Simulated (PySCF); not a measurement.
# MeSi(SMe)3: NMR shifts at several levels of theory

How much do the NMR shifts of MeSi(SMe)3 (`CS[Si](C)(SC)SC`) depend on the level of theory, and what does each level cost?

Computed with PySCF 2.14.0, with density-fitted response routines of our own, on a single molecule in the gas phase. Atoms are numbered from 0 throughout.

**What was measured.**

From U. Herzog, Habilitationsschrift, TU Bergakademie Freiberg, 2002/2003, for a solution: ²⁹Si shift of Si2 against TMS 34 ppm.

The runs below are set against these values where they give the same quantity.

## (1) Starting geometry

20 atoms, charge 0, multiplicity 1; geometry from: GFN2-xTB.

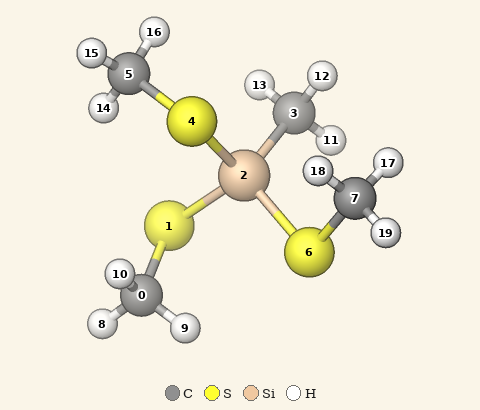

The starting geometry (carbon grey, sulfur yellow, silicon light orange, hydrogen white), atoms numbered.

## (2) Geometry optimisation at PBE0-D3(BJ)/def2-SVP

What the job is given:

```
{"job": {"xc": "PBE0", "basis": "def2-SVP", "d3": "d3bj", "grid": 1, "kind": "geom"}, "charge": 0, "multiplicity": 1}
C     -2.512554    -1.569116     0.395745
S     -1.875893    -0.678112    -1.059195
Si     0.121191    -0.211010    -0.390526
C      1.094054     0.383095    -1.911582
S      0.039888     1.334297     1.132150
C     -1.009889     2.545294     0.273994
S      0.995272    -1.956962     0.519133
C      2.490779    -1.210509     1.230811
H     -3.536956    -1.841266     0.165801
H     -1.911118    -2.457168     0.560826
H     -2.482208    -0.917586     1.263691
H      1.368883    -0.454139    -2.546074
H      2.003861     0.899128    -1.617239
H      0.496199     1.065793    -2.507559
H     -1.879478     2.044513    -0.140767
H     -1.311999     3.275309     1.017261
H     -0.435785     3.027011    -0.510772
H      3.153599    -0.895231     0.431642
H      2.210338    -0.369704     1.856372
H      2.966377    -1.981580     1.827182
```

The log of the run:

```text
step   0  E = -1642.52460228  max force = 0.012514
step   1  E = -1642.52904491  max force = 0.001196
step   2  E = -1642.52938414  max force = 0.000809
step   3  E = -1642.52966096  max force = 0.000813
step   4  E = -1642.52971764  max force = 0.000468
step   5  E = -1642.52976160  max force = 0.000322
step   6  E = -1642.52978323  max force = 0.000551
step   7  E = -1642.52979964  max force = 0.000604
step   8  E = -1642.52980774  max force = 0.000569
step   9  E = -1642.52982466  max force = 0.000290
step  10  E = -1642.52984350  max force = 0.000305
step  11  E = -1642.52986031  max force = 0.000334
step  12  E = -1642.52987058  max force = 0.000259
optimisation converged
```

It took 5.4 min on 1 thread, shared host.

The steps of the relaxation:

| step | energy from step 0 (eV) | largest force component (eV/Å) |
| --- | --- | --- |
| 0 | 0.0000 | 0.6435 |
| 1 | -0.1209 | 0.0615 |
| 2 | -0.1301 | 0.0416 |
| 3 | -0.1377 | 0.0418 |
| 4 | -0.1392 | 0.0241 |
| 5 | -0.1404 | 0.0166 |
| 6 | -0.1410 | 0.0283 |
| 7 | -0.1414 | 0.0311 |
| 8 | -0.1416 | 0.0293 |
| 9 | -0.1421 | 0.0149 |
| 10 | -0.1426 | 0.0157 |
| 11 | -0.1431 | 0.0172 |
| 12 | -0.1434 | 0.0133 |

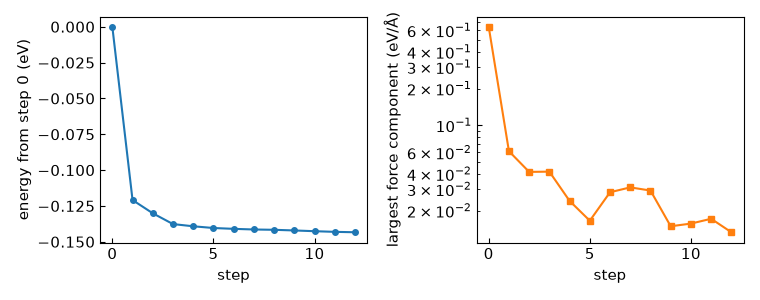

Energy and force, step by step.

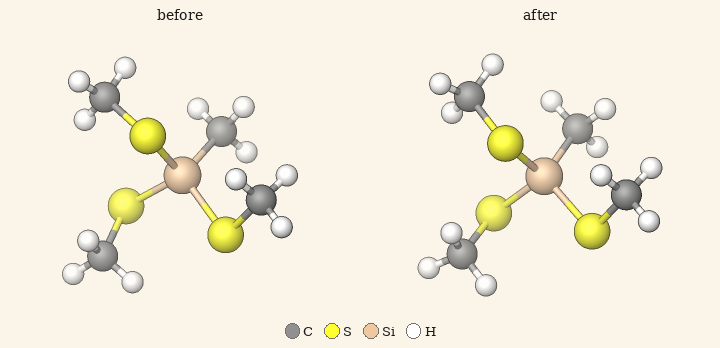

The geometry before (left) and after (right).

Distances of close pairs at the start and the end, largest changes first:

| bond | before (Å) | after (Å) | change (Å) |
| --- | --- | --- | --- |
| Si2–C3 | 1.901 | 1.868 | -0.033 |
| S1–Si2 | 2.157 | 2.135 | -0.023 |
| Si2–S4 | 2.171 | 2.150 | -0.021 |
| Si2–S6 | 2.154 | 2.138 | -0.016 |
| C3–H13 | 1.086 | 1.101 | +0.015 |
| C3–H11 | 1.086 | 1.100 | +0.015 |
| C5–H14 | 1.086 | 1.100 | +0.014 |
| C3–H12 | 1.087 | 1.101 | +0.014 |

The next job starts from the end point, and lists it.

| at the end point | value |
| --- | --- |
| point group (found at 0.08 Å tolerance) | C1 |
| rotational constants (GHz, main isotopes) | 1.045, 0.879, 0.678 |
| dipole moment (D) | 1.84 |

## (3) Nuclear shieldings: HF/pcSseg-1

What the job is given:

```
{"job": {"kind": "nmr", "xc": "HF", "basis": "pcSseg-1", "pop": false}, "charge": 0, "multiplicity": 1}
C     -2.546444    -1.546618     0.461725
S     -1.812462    -0.980491    -1.107686
Si     0.090343    -0.299494    -0.420248
C      0.961000     0.440717    -1.897890
S     -0.136982     1.117612     1.180692
C     -0.939541     2.477007     0.269151
S      1.112685    -1.973193     0.430134
C      2.588794    -1.175222     1.146845
H     -3.621538    -1.677575     0.282227
H     -2.106283    -2.502686     0.774158
H     -2.390875    -0.792717     1.246420
H      1.061138    -0.317318    -2.689206
H      1.965411     0.786421    -1.610154
H      0.400421     1.297941    -2.300720
H     -1.752192     2.088235    -0.361854
H     -1.364656     3.158730     1.017547
H     -0.216750     3.029840    -0.346782
H      3.257465    -0.794263     0.362398
H      2.312365    -0.358981     1.827536
H      3.117686    -1.952644     1.714328
```

Method: GIAO HF/pcSseg-1 NMR shielding, non-relativistic, gas phase.

The log of the run:

```text
final grid: 156464 points
cycle   1  E = -1639.8387537439  dE =  9.756e-01  |g| = 5.474e-01  |ddm| = 3.912e+00
cycle   2  E = -1639.9353757573  dE = -9.662e-02  |g| = 2.484e-01  |ddm| = 9.076e-01
cycle   3  E = -1639.9519658176  dE = -1.659e-02  |g| = 5.978e-02  |ddm| = 3.156e-01
cycle   4  E = -1639.9537025195  dE = -1.737e-03  |g| = 1.017e-02  |ddm| = 1.105e-01
cycle   5  E = -1639.9537688412  dE = -6.632e-05  |g| = 4.120e-03  |ddm| = 2.455e-02
cycle   6  E = -1639.9537781810  dE = -9.340e-06  |g| = 1.409e-03  |ddm| = 8.664e-03
cycle   7  E = -1639.9537795108  dE = -1.330e-06  |g| = 3.575e-04  |ddm| = 3.984e-03
cycle   8  E = -1639.9537796055  dE = -9.470e-08  |g| = 9.994e-05  |ddm| = 1.109e-03
cycle   9  E = -1639.9537796107  dE = -5.134e-09  |g| = 2.575e-05  |ddm| = 2.416e-04
cycle  10  E = -1639.9537796111  dE = -4.829e-10  |g| = 6.768e-06  |ddm| = 8.246e-05
converged SCF energy = -1639.9537796111

GIAO shielding tensors (ppm)
atom      isotropic    diamagn.    paramagn.     s11        s22        s33       span
  0 C      179.245     248.863     -69.618    170.753    173.874    193.108     22.355
  1 S      740.792    1059.164    -318.372    652.419    667.020    902.939    250.520
  2 Si     349.762     876.242    -526.480    313.953    349.581    385.752     71.800
  3 C      190.368     256.349     -65.981    182.537    190.872    197.693     15.156
  4 S      742.893    1059.954    -317.061    642.167    680.650    905.862    263.696
  5 C      180.541     249.232     -68.692    171.777    175.667    194.179     22.402
  6 S      724.628    1059.245    -334.617    626.645    693.292    853.946    227.301
  7 C      179.387     248.597     -69.210    169.431    175.802    192.929     23.498
  8 H       29.853      28.721       1.132     23.446     26.189     39.923     16.476
  9 H       29.602      30.030      -0.428     23.191     28.128     37.488     14.297
 10 H       29.404      30.638      -1.235     22.516     30.737     34.959     12.443
 11 H       31.273      30.387       0.886     26.454     28.354     39.012     12.558
 12 H       31.279      31.767      -0.488     26.496     29.089     38.253     11.757
 13 H       31.221      31.861      -0.641     25.956     30.007     37.698     11.742
 14 H       29.674      30.572      -0.898     22.940     30.285     35.798     12.858
 15 H       29.827      29.127       0.700     23.537     26.220     39.725     16.188
 16 H       30.013      30.502      -0.489     23.841     27.801     38.396     14.555
 17 H       29.884      30.039      -0.155     23.897     27.993     37.761     13.864
 18 H       29.697      30.831      -1.134     22.299     30.901     35.890     13.592
 19 H       29.800      28.606       1.194     23.388     26.284     39.728     16.341
```

Wall time 42 s (1 thread, shared host).

Shifts follow as δ = σ(reference) − σ, with reference shieldings (ppm) from runs at the same level and on the same kind of geometry: ¹H TMS 31.69, ¹³C TMS 190.8, ²⁹Si TMS 393.4, ³³S CS2 514. The references are single molecules in the gas phase. Atoms listed in one row are averaged.

| atoms | environment | σ (ppm) | δ (ppm) | measured |
| --- | --- | --- | --- | --- |
| C0, C5, C7 | methyl carbon bonded to S | 179.7 | 11.1 | – |
| C3 | methyl carbon bonded to Si | 190.4 | 0.5 | – |
| H8, H9, H10, H14, H15 and 4 more | hydrogen on a methyl carbon bonded to S | 29.75 | 1.94 | – |
| H11, H12, H13 | hydrogen on a methyl carbon bonded to Si | 31.26 | 0.43 | – |
| S1, S4, S6 | sulfur bonded to C, Si | 736 | -223 | – |
| Si2 | silicon bonded to C, 3 S | 349.8 | 43.7 | 34.0 |

Sources of the measured values: solution; U. Herzog, Habilitationsschrift, TU Bergakademie Freiberg, 2002/2003, against TMS.

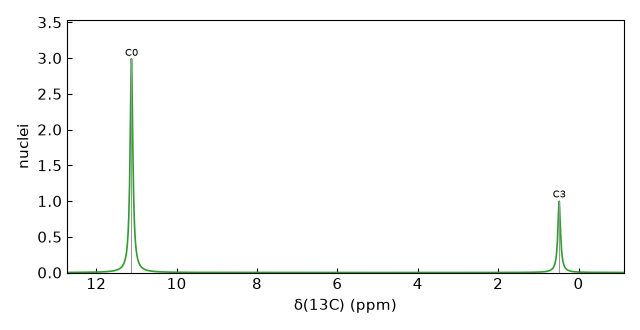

¹³C lines at the computed shifts, without couplings. Lines are broadened to a width of 0.08 ppm (Lorentzian).

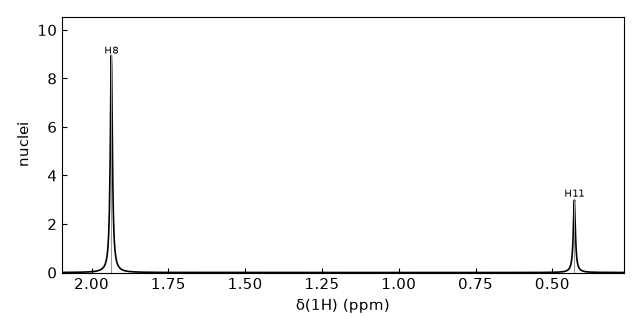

¹H lines at the computed shifts, without couplings. Lines are broadened to a width of 0.01 ppm (Lorentzian).

## (4) Nuclear shieldings: wB97X-D/pcSseg-1

Same as in step 3 but for these lines:

```diff
@@ -1,2 +1,2 @@
-{"job": {"kind": "nmr", "xc": "HF", "basis": "pcSseg-1", "pop": false}, "charge": 0, "multiplicity": 1}
+{"job": {"kind": "nmr", "xc": "wB97X-D", "basis": "pcSseg-1", "pop": false}, "charge": 0, "multiplicity": 1}
 C     -2.546444    -1.546618     0.461725
```

Level: GIAO wB97X-D/pcSseg-1 NMR shielding, non-relativistic, gas phase.

The log of the run:

```text
coarse grid: 18280 points
cycle   1  E = -1643.5603728197  dE =  6.341e-01  |g| = 4.040e-01  |ddm| = 3.980e+00
cycle   2  E = -1643.5926518710  dE = -3.228e-02  |g| = 3.060e-01  |ddm| = 9.660e-01
cycle   3  E = -1643.6149315327  dE = -2.228e-02  |g| = 3.745e-02  |ddm| = 3.965e-01
cycle   4  E = -1643.6153249042  dE = -3.934e-04  |g| = 1.214e-02  |ddm| = 6.078e-02
cycle   5  E = -1643.6153735875  dE = -4.868e-05  |g| = 4.802e-03  |ddm| = 2.354e-02
cycle   6  E = -1643.6153808462  dE = -7.259e-06  |g| = 1.016e-03  |ddm| = 7.665e-03
final grid: 156464 points
cycle   7  E = -1643.6755766938  dE = -1.969e-04  |g| = 5.601e-03  |ddm| = 4.128e-02
cycle   8  E = -1643.6755808795  dE = -4.186e-06  |g| = 2.869e-03  |ddm| = 7.796e-03
cycle   9  E = -1643.6755822246  dE = -1.345e-06  |g| = 6.637e-04  |ddm| = 3.016e-03
cycle  10  E = -1643.6755823676  dE = -1.430e-07  |g| = 2.310e-04  |ddm| = 1.036e-03
cycle  11  E = -1643.6755823845  dE = -1.695e-08  |g| = 4.187e-05  |ddm| = 4.141e-04
cycle  12  E = -1643.6755823853  dE = -7.371e-10  |g| = 1.695e-05  |ddm| = 1.012e-04
converged SCF energy = -1643.6755823853

GIAO shielding tensors (ppm)
atom      isotropic    diamagn.    paramagn.     s11        s22        s33       span
  0 C      170.736     250.566     -79.831    160.573    163.262    188.372     27.799
  1 S      676.881    1060.218    -383.337    586.922    603.584    840.137    253.215
  2 Si     297.723     880.581    -582.858    256.949    298.714    337.506     80.556
  3 C      182.951     257.247     -74.296    173.477    182.798    192.579     19.102
  4 S      681.818    1061.388    -379.570    576.365    623.154    845.935    269.569
  5 C      172.185     251.044     -78.859    161.439    165.594    189.521     28.082
  6 S      659.875    1060.437    -400.562    557.728    636.839    785.059    227.331
  7 C      170.901     250.462     -79.561    158.653    166.126    187.924     29.271
  8 H       29.597      28.326       1.270     23.570     26.135     39.085     15.515
  9 H       29.300      30.154      -0.854     23.192     27.838     36.869     13.677
 10 H       29.064      31.285      -2.221     22.649     30.310     34.232     11.583
 11 H       30.962      30.306       0.655     26.460     28.217     38.209     11.749
 12 H       30.885      31.827      -0.941     26.419     28.851     37.386     10.967
 13 H       30.817      31.906      -1.090     25.834     29.820     36.796     10.962
 14 H       29.302      31.058      -1.756     23.036     29.751     35.121     12.085
 15 H       29.574      28.895       0.680     23.649     26.164     38.909     15.260
 16 H       29.705      30.705      -1.000     23.832     27.541     37.743     13.911
 17 H       29.504      30.216      -0.712     23.863     27.637     37.011     13.148
 18 H       29.359      31.363      -2.004     22.309     30.509     35.259     12.949
 19 H       29.543      28.214       1.329     23.539     26.217     38.873     15.334
```

Run time: 76 s. Hardware: 1 thread, shared host.

In short: δ C0 13.3, C3 1.6, S1 -179, Si2 55.2, H8 1.94, H11 0.49 ppm (means over like atoms).

## (5) Shielding tensors: KT2/pcSseg-1

Same as in step 4 but for these lines:

```diff
@@ -1,2 +1,2 @@
-{"job": {"kind": "nmr", "xc": "wB97X-D", "basis": "pcSseg-1", "pop": false}, "charge": 0, "multiplicity": 1}
+{"job": {"kind": "nmr", "xc": "KT2", "basis": "pcSseg-1", "pop": false}, "charge": 0, "multiplicity": 1}
 C     -2.546444    -1.546618     0.461725
```

Method: GIAO KT2/pcSseg-1 NMR shielding, non-relativistic, gas phase.

The log of the run:

```text
coarse grid: 18280 points
cycle   1  E = -1658.2130209962  dE =  4.097e-01  |g| = 5.818e-01  |ddm| = 4.112e+00
cycle   2  E = -1658.1523515449  dE =  6.067e-02  |g| = 7.467e-01  |ddm| = 1.466e+00
cycle   3  E = -1658.3004586996  dE = -1.481e-01  |g| = 1.106e-01  |ddm| = 8.486e-01
cycle   4  E = -1658.3036075755  dE = -3.149e-03  |g| = 3.341e-02  |ddm| = 1.967e-01
cycle   5  E = -1658.3039366332  dE = -3.291e-04  |g| = 9.840e-03  |ddm| = 5.905e-02
cycle   6  E = -1658.3039612118  dE = -2.458e-05  |g| = 3.392e-03  |ddm| = 1.628e-02
cycle   7  E = -1658.3039643787  dE = -3.167e-06  |g| = 6.398e-04  |ddm| = 5.527e-03
final grid: 156464 points
cycle   8  E = -1658.4138588325  dE = -2.113e-04  |g| = 2.576e-02  |ddm| = 4.618e-02
cycle   9  E = -1658.4136374054  dE =  2.214e-04  |g| = 3.613e-02  |ddm| = 5.497e-02
cycle  10  E = -1658.4139686415  dE = -3.312e-04  |g| = 5.408e-03  |ddm| = 4.109e-02
cycle  11  E = -1658.4139764119  dE = -7.770e-06  |g| = 1.056e-03  |ddm| = 7.080e-03
cycle  12  E = -1658.4139767404  dE = -3.285e-07  |g| = 2.138e-04  |ddm| = 1.705e-03
cycle  13  E = -1658.4139767518  dE = -1.145e-08  |g| = 4.905e-05  |ddm| = 3.261e-04
cycle  14  E = -1658.4139767524  dE = -6.048e-10  |g| = 2.084e-05  |ddm| = 1.069e-04
converged SCF energy = -1658.4139767524

GIAO shielding tensors (ppm)
atom      isotropic    diamagn.    paramagn.     s11        s22        s33       span
  0 C      167.942     251.199     -83.257    156.484    159.003    188.339     31.856
  1 S      661.003    1061.885    -400.882    578.230    594.860    809.918    231.688
  2 Si     309.060     883.829    -574.770    267.909    310.732    348.539     80.630
  3 C      181.262     256.588     -75.325    170.243    181.030    192.513     22.270
  4 S      667.806    1063.089    -395.282    565.433    619.560    818.425    252.992
  5 C      169.439     251.623     -82.185    156.894    161.771    189.652     32.758
  6 S      641.418    1062.206    -420.788    545.989    630.559    747.706    201.718
  7 C      168.077     251.154     -83.076    154.330    162.538    187.363     33.033
  8 H       29.362      28.244       1.119     23.568     26.018     38.500     14.932
  9 H       29.006      30.242      -1.236     22.940     27.523     36.555     13.615
 10 H       28.727      31.493      -2.766     22.614     29.835     33.731     11.117
 11 H       30.777      30.264       0.513     26.413     28.145     37.774     11.361
 12 H       30.615      31.703      -1.088     26.278     28.647     36.919     10.641
 13 H       30.518      31.777      -1.259     25.597     29.670     36.285     10.688
 14 H       28.927      31.181      -2.254     22.947     29.225     34.610     11.663
 15 H       29.333      28.841       0.493     23.613     26.060     38.328     14.715
 16 H       29.412      30.738      -1.326     23.609     27.226     37.401     13.792
 17 H       29.134      30.298      -1.164     23.610     27.267     36.525     12.915
 18 H       29.015      31.553      -2.537     22.053     30.124     34.869     12.816
 19 H       29.294      28.141       1.152     23.545     26.098     38.238     14.694
```

Wall time 69 s (1 thread, shared host).

This run: δ C0 14.7, C3 2.0, S1 -138, Si2 52.0, H8 2.04, H11 0.54 ppm (means over like atoms).

## (6) Nuclear shieldings: LC-wPBE/pcSseg-1

Same as in step 5 but for these lines:

```diff
@@ -1,2 +1,2 @@
-{"job": {"kind": "nmr", "xc": "KT2", "basis": "pcSseg-1", "pop": false}, "charge": 0, "multiplicity": 1}
+{"job": {"kind": "nmr", "xc": "LC-wPBE", "basis": "pcSseg-1", "pop": false}, "charge": 0, "multiplicity": 1}
 C     -2.546444    -1.546618     0.461725
```

With the program's defaults for keys left out, this is: GIAO LC-wPBE/pcSseg-1 NMR shielding, non-relativistic, gas phase.

The log of the run:

```text
coarse grid: 18280 points
cycle   1  E = -1643.0628658105  dE =  7.392e-01  |g| = 4.399e-01  |ddm| = 3.988e+00
cycle   2  E = -1643.1108629573  dE = -4.800e-02  |g| = 2.957e-01  |ddm| = 9.313e-01
cycle   3  E = -1643.1310659792  dE = -2.020e-02  |g| = 4.187e-02  |ddm| = 3.616e-01
cycle   4  E = -1643.1317098411  dE = -6.439e-04  |g| = 1.024e-02  |ddm| = 6.794e-02
cycle   5  E = -1643.1317685280  dE = -5.869e-05  |g| = 3.619e-03  |ddm| = 2.742e-02
cycle   6  E = -1643.1317733203  dE = -4.792e-06  |g| = 1.139e-03  |ddm| = 6.007e-03
final grid: 156464 points
cycle   7  E = -1643.2108433021  dE = -6.828e-05  |g| = 1.064e-02  |ddm| = 3.400e-02
cycle   8  E = -1643.2108499452  dE = -6.643e-06  |g| = 6.379e-03  |ddm| = 1.064e-02
cycle   9  E = -1643.2108565740  dE = -6.629e-06  |g| = 6.665e-04  |ddm| = 5.071e-03
cycle  10  E = -1643.2108566929  dE = -1.189e-07  |g| = 1.669e-04  |ddm| = 7.210e-04
cycle  11  E = -1643.2108566827  dE =  1.023e-08  |g| = 4.524e-05  |ddm| = 4.302e-04
cycle  12  E = -1643.2108566974  dE = -1.476e-08  |g| = 1.645e-05  |ddm| = 1.161e-04
cycle  13  E = -1643.2108566976  dE = -1.387e-10  |g| = 3.747e-06  |ddm| = 4.943e-05
converged SCF energy = -1643.2108566976

GIAO shielding tensors (ppm)
atom      isotropic    diamagn.    paramagn.     s11        s22        s33       span
  0 C      176.965     250.852     -73.887    167.706    170.503    192.686     24.981
  1 S      698.377    1060.039    -361.662    607.447    624.726    862.958    255.510
  2 Si     307.147     880.413    -573.266    266.647    307.936    346.859     80.212
  3 C      187.522     257.466     -69.944    178.777    187.541    196.248     17.471
  4 S      702.822    1061.123    -358.301    600.727    640.530    867.207    266.480
  5 C      178.310     251.270     -72.960    168.437    172.778    193.714     25.277
  6 S      683.073    1060.227    -377.154    583.259    655.185    810.774    227.515
  7 C      177.062     250.666     -73.604    165.891    172.933    192.362     26.471
  8 H       29.597      28.297       1.299     23.353     26.023     39.414     16.061
  9 H       29.339      30.077      -0.738     23.077     27.884     37.055     13.978
 10 H       29.118      31.122      -2.004     22.461     30.446     34.448     11.987
 11 H       30.931      30.229       0.702     26.243     28.067     38.482     12.239
 12 H       30.882      31.716      -0.834     26.231     28.764     37.651     11.421
 13 H       30.818      31.797      -0.979     25.673     29.718     37.063     11.390
 14 H       29.361      30.896      -1.536     22.858     29.907     35.317     12.459
 15 H       29.576      28.850       0.726     23.437     26.057     39.234     15.798
 16 H       29.744      30.635      -0.891     23.715     27.589     37.929     14.214
 17 H       29.567      30.139      -0.572     23.747     27.720     37.235     13.488
 18 H       29.415      31.207      -1.792     22.205     30.592     35.447     13.243
 19 H       29.540      28.186       1.354     23.306     26.110     39.204     15.899
```

Wall time 93 s (1 thread, shared host).

Key values: δ C0 11.1, C3 1.0, S1 -202, Si2 51.4, H8 1.85, H11 0.45 ppm (means over like atoms).

(Part 1 of 2 ends here.)
